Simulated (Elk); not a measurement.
System: PdPt, space group R-3m (No. 166).

Input file:
```
tasks
  0

xctype
  3

rgkmax
  10.0

gmaxvr
  20.0

lmaxapw
  10

lmaxo
  10

nrmtscf
  1.5

nxlo
  2

lorbcnd
  .true.

nempty
  8

epspot
  1e-06

epsengy
  1e-05

maxscl
  120

stype
  3

swidth
  0.001837466

tforce
  .true.

sppath
  './'

avec
  2.61424957329 1.50933769490 8.61784440853
  -2.61424957329 1.50933769490 8.61784440853
  0.00000000000 -3.01867538981 8.61784440853

atoms
  2
  'Pt.in'
  1
  0.5000000000 0.5000000000 0.5000000000   0.000 0.000 0.000
  'Pd.in'
  1
  0.0000000000 0.0000000000 0.0000000000   0.000 0.000 0.000

ngridk
  11 11 11
```

Launched with:
```bash
OMP_NUM_THREADS=2 elk
```

Method: all-electron LAPW DFT, no spin polarisation; energies at scaled volumes of the given cell, shape and fractions fixed, counted from the fit's minimum, third-order Birch-Murnaghan fit (Elk 11.2.3 (patched build)). Level: LDA.

| setting | value |
| --- | --- |
| k mesh | 11×11×11 |
| occupations | Fermi–Dirac |
| smearing width | 0.05 eV |
| potentials | APW+lo converged |
| program settings | rgkmax 10 |

What does the calculation give for the energy against volume? The volume takes the values 14.21, 14.51, 14.81, 15.12, 15.42, 15.72, 16.02 Å³/atom.

A third-order Birch–Murnaghan fit gives V0 = 14.42 Å³/atom, B0 = 271 GPa and B′ = 5.5. The energy is 3 meV/atom at volume 14.21 Å³/atom and 120 meV/atom at 16.02 Å³/atom; the lowest computed point is at volume 14.51 Å³/atom (1 meV/atom), and no other minimum shows.

```json
{"volume (Å³/atom)": "14.21", "energy (meV/atom)": "3"}
{"volume (Å³/atom)": "14.51", "energy (meV/atom)": "1"}
{"volume (Å³/atom)": "14.81", "energy (meV/atom)": "9"}
{"volume (Å³/atom)": "15.12", "energy (meV/atom)": "26"}
{"volume (Å³/atom)": "15.42", "energy (meV/atom)": "51"}
{"volume (Å³/atom)": "15.72", "energy (meV/atom)": "83"}
{"volume (Å³/atom)": "16.02", "energy (meV/atom)": "120"}
```

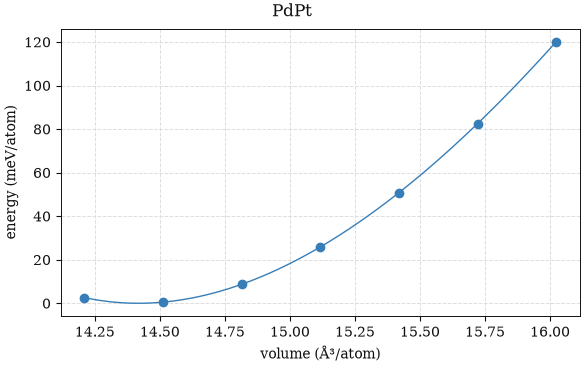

Keep in mind: spin-orbit coupling left out, heavy elements; shape and atomic fractions are frozen while scaling, which makes layered, chain and framework solids too stiff.

Cost: the LDA equation of state behind this (2 atoms in its input) took 35 min of wall time on 2 threads of Arm Neoverse V1. The host was shared, so the time is rough.
